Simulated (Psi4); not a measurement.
# CClF3 (SMILES FC(F)(F)Cl): PBE/def2-SVPD

What is the energy change on altering one bond length of CClF3 at PBE/def2-SVPD? 

The results are computed with Psi4 1.11.

3 further runs of the same task are left out: 3 that didn't finish.

**Experimental background.**

NIST CCCBDB quotes, for the gas: dipole moment 0.5 D.

The results are compared with them further down.

**1. The structure to begin with**

CClF3: 5 atoms, total charge 0, spin state singlet. SMILES: `FC(F)(F)Cl`. The coordinates come from a PBE0-D4/def2-TZVP relaxation.

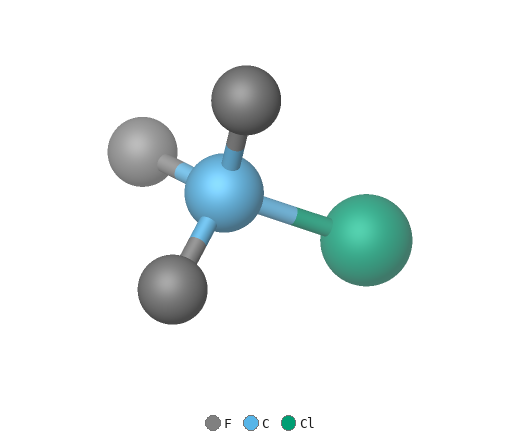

The structure, seen from a chosen angle (fluorine grey, carbon blue, chlorine teal).

**2. Energy and forces at PBE/def2-SVPD**

Contents of cclf3.xyz:

```xyz
5
CClF3
F      0.213700     0.019100     1.326100
C     -0.002200    -0.082500     0.026100
F     -1.249600    -0.474600    -0.167100
F      0.811700    -0.999000    -0.468500
Cl     0.276300     1.463300    -0.758000
```

Contents of cclf3_ase.py:

```python
import numpy as np
from ase.calculators.psi4 import Psi4
from ase.io import read

atoms = read('cclf3.xyz')
calc = Psi4(atoms=atoms, method='pbe', basis='def2-SVPD', memory='1600MB', num_threads=1, charge=0, multiplicity=1, label='cclf3')
calc.psi4.set_options({'puream': True, 'e_convergence': 1e-09, 'd_convergence': 1e-08, 'scf_type': 'pk', 'dft_radial_points': 99, 'dft_spherical_points': 590})
atoms.calc = calc

forces = atoms.get_forces()
print(f'energy: {atoms.get_potential_energy():.6f} eV')
print('forces / eV A^-1')
print(np.round(forces, 5))
```

On the command line:

```
$ python cclf3_ase.py
```

cclf3.dat:

```text
[...]
  Running in c1 symmetry.
[...]
  Nuclear repulsion =  251.228625177234051
[...]
  Multiplicity = 1
[...]
  Nalpha       = 25
  Nbeta        = 25
[...]
    Number of basis functions: 116
[...]
   @RKS iter   1:  -796.88262566145659    1.61272e-01   4.20088e-03 DIIS/ADIIS
[...]
   @RKS iter  11:  -796.95795533076478   -2.72848e-12   2.66291e-09 DIIS
[...]
    Orbital Energies [Eh]
    ---------------------
    Doubly Occupied:
       1A   -100.692236     2A    -24.342244     3A    -24.342235
       4A    -24.342222     5A    -10.208302     6A     -9.225057
       7A     -7.057125     8A     -7.044577     9A     -7.044577
      10A     -1.250859    11A     -1.155153    12A     -1.155133
      13A     -0.829188    14A     -0.652873    15A     -0.580964
      16A     -0.580957    17A     -0.547029    18A     -0.447900
      19A     -0.447897    20A     -0.415154    21A     -0.415146
      22A     -0.388959    23A     -0.385565    24A     -0.316129
      25A     -0.316127
[...]
  @RKS Final Energy:  -796.95795533076478
   => Energetics <=
    Nuclear Repulsion Energy =            251.2286251772340506
    One-Electron Energy =               -1602.2184678352655283
    Two-Electron Energy =                 618.4862546101048792
    DFT Exchange-Correlation Energy =     -64.4543672828382626
    Empirical Dispersion Energy =           0.0000000000000000
    VV10 Nonlocal Energy =                  0.0000000000000000
    Total Energy =                       -796.9579553307647757
[...]
 Multipole Moments:
 ------------------------------------------------------------------------------------
     Multipole            Electronic (a.u.)      Nuclear  (a.u.)        Total (a.u.)
 ------------------------------------------------------------------------------------
 L = 1.  Multiply by 2.5417464519 to convert [e a0] to [Debye]
 Dipole X            :         -0.1366208            0.1522480            0.0156272
 Dipole Y            :         -0.7585007            0.8448433            0.0863427
 Dipole Z            :          0.3848105           -0.4285312           -0.0437208
 Magnitude           :                                                    0.0980345
[...]
  -Total Gradient:
     Atom            X                  Y                   Z
    ------   -----------------  -----------------  -----------------
       1       -0.003420742826    -0.002343747115    -0.019336587262
       2       -0.000509405610    -0.002946963744     0.001518242140
       3        0.018774549730     0.005151780335     0.003337350136
       4       -0.012490025514     0.013096539367     0.007890991343
       5       -0.002341817036    -0.012955003540     0.006573078588
[...]
```

On the terminal:

```text
energy: -21686.330568 eV
forces / eV A^-1
[[ 0.1759   0.12052  0.99433]
 [ 0.02619  0.15154 -0.07807]
 [-0.96543 -0.26492 -0.17161]
 [ 0.64226 -0.67345 -0.40577]
 [ 0.12042  0.66617 -0.338  ]]
```

Wall time 34 s (1 thread of Intel Xeon Platinum 8375C at 2.90GHz (Ice Lake), shared host); peak memory 0.69 GiB.

**3. The distorted shape at the same level**

Contents of calc.py:

```python
import psi4

psi4.set_memory('1600 MB')
psi4.set_num_threads(1)
psi4.core.set_output_file('cclf3.out', False)

m = psi4.geometry("""
0 1
F     -0.01718139    -2.30073778     3.69131353
C     -0.42517326    -2.49273395     1.23466957
F     -2.78241763    -3.23369557     0.86957448
F      1.11287483    -4.22466794     0.30001103
Cl     0.52213133     2.76523624    -1.43241240
units bohr
symmetry c1
""")

psi4.set_options({
    'basis': 'def2-SVPD',
    'puream': True,
    'e_convergence': 1e-09,
    'd_convergence': 1e-08,
    'scf_type': 'pk',
    'dft_radial_points': 99,
    'dft_spherical_points': 590,
})

result, w = psi4.gradient('pbe', return_wfn=True)
psi4.oeprop(w, 'WIBERG_LOWDIN_INDICES', 'MAYER_INDICES', 'MULLIKEN_CHARGES')
print('gradient / Eh bohr^-1')
print(result.np.round(6))
print(f'energy = {w.energy():.10f} Eh')
```

On the command line:

```
$ python calc.py
```

cclf3.out:

```text
[...]
  Running in c1 symmetry.
[...]
  Nuclear repulsion =  205.325110075273813
[...]
  Multiplicity = 1
[...]
  Nalpha       = 25
  Nbeta        = 25
[...]
    Number of basis functions: 116
[...]
   @RKS iter   1:  -796.58977557569631    2.55032e-02   5.12368e-03 DIIS/ADIIS
[...]
   @RKS iter  16:  -796.83907162390619   -2.72848e-12   8.57799e-09 DIIS
[...]
    Orbital Energies [Eh]
    ---------------------
    Doubly Occupied:
       1A   -100.647775     2A    -24.397756     3A    -24.397741
       4A    -24.397730     5A    -10.241998     6A     -9.176780
       7A     -7.010106     8A     -6.996430     9A     -6.996430
      10A     -1.291370    11A     -1.199357    12A     -1.199338
      13A     -0.705043    14A     -0.699620    15A     -0.618189
      16A     -0.618182    17A     -0.570636    18A     -0.490886
      19A     -0.490883    20A     -0.454240    21A     -0.454232
      22A     -0.430346    23A     -0.303199    24A     -0.263991
      25A     -0.263991
[...]
  @RKS Final Energy:  -796.83907162390619
   => Energetics <=
    Nuclear Repulsion Energy =            205.3251100752738125
    One-Electron Energy =               -1510.0535670960580319
    Two-Electron Energy =                 572.1201892301407952
    DFT Exchange-Correlation Energy =     -64.2308038332627689
    Empirical Dispersion Energy =           0.0000000000000000
    VV10 Nonlocal Energy =                  0.0000000000000000
    Total Energy =                       -796.8390716239061931
[...]
 Multipole Moments:
 ------------------------------------------------------------------------------------
     Multipole            Electronic (a.u.)      Nuclear  (a.u.)        Total (a.u.)
 ------------------------------------------------------------------------------------
 L = 1.  Multiply by 2.5417464519 to convert [e a0] to [Debye]
 Dipole X            :         -0.4460003            0.2289740           -0.2170264
 Dipole Y            :         -2.4755714            1.2707078           -1.2048636
 Dipole Z            :          1.2557854           -0.6445491            0.6112363
 Magnitude           :                                                    1.3683591
[...]
  -Total Gradient:
     Atom            X                  Y                   Z
    ------   -----------------  -----------------  -----------------
       1       -0.004690397740    -0.023512508095     0.008806761369
       2        0.007085671507     0.039209201453    -0.019864633454
       3       -0.001341491589    -0.022377458807     0.012251569149
       4       -0.006060084548    -0.021176440230     0.012921223469
       5        0.005018503496     0.027858485866    -0.014131073796
[...]
  Mulliken Charges: (a.u.)
   Center  Symbol    Alpha    Beta     Spin     Total
       1     F     4.63272  4.63272  0.00000 -0.26544
       2     C     2.46884  2.46884  0.00000  1.06233
       3     F     4.63274  4.63274  0.00000 -0.26548
       4     F     4.63274  4.63274  0.00000 -0.26547
       5    CL     8.63296  8.63296  0.00000 -0.26593
   Total alpha = 25.00000, Total beta = 25.00000, Total charge = -0.00000
  Mayer Bond Indices:
[...]
```

Standard output:

```text
gradient / Eh bohr^-1
[[-0.00469  -0.023513  0.008807]
 [ 0.007086  0.039209 -0.019865]
 [-0.001341 -0.022377  0.012252]
 [-0.00606  -0.021176  0.012921]
 [ 0.005019  0.027858 -0.014131]]
energy = -796.8390716239 Eh
```

It took 44 s on 1 thread of Intel Xeon Platinum 8375C at 2.90GHz (Ice Lake), shared host; peak memory 0.67 GiB.

**4. Summary of results**

At PBE/def2-SVPD:

| quantity | value |
| --- | --- |
| first shape: total energy | -796.95796 Eh |
| first shape: dipole moment | 0.25 D |
| first shape: HOMO energy | -8.60 eV |
| first shape: LUMO energy | -1.27 eV |
| first shape: HOMO–LUMO gap | 7.33 eV |
| first shape: largest force on an atom | 1.017 eV/Å |
| distorted shape: total energy | -796.83907 Eh |
| distorted shape: dipole moment | 3.48 D |
| distorted shape: HOMO energy | -7.18 eV |
| distorted shape: LUMO energy | -6.91 eV |
| distorted shape: HOMO–LUMO gap | 0.27 eV |
| distorted shape: largest force on an atom | 2.289 eV/Å |
| energy change with the C2–Cl5 bond stretched from 1.756 to 3.160 Å | 3.235 eV |

One bond (distorted shape) is far stretched, which a spin-restricted single reference describes badly; a broken-symmetry solution may lie lower. With the C2–Cl5 bond stretched from 1.756 to 3.160 Å the energy rises by 3.23 eV (312 kJ/mol). The first shape isn't relaxed at this level, so the change isn't measured from a minimum. A restricted reference can't describe the breaking bond well at this length. The largest force (first shape) is 1.02 eV/Å: the shape isn't a stationary point for this species at this level. The measured dipole moment is 0.50 D (NIST CCCBDB); the computed value is 0.25 D (50 %) too low.
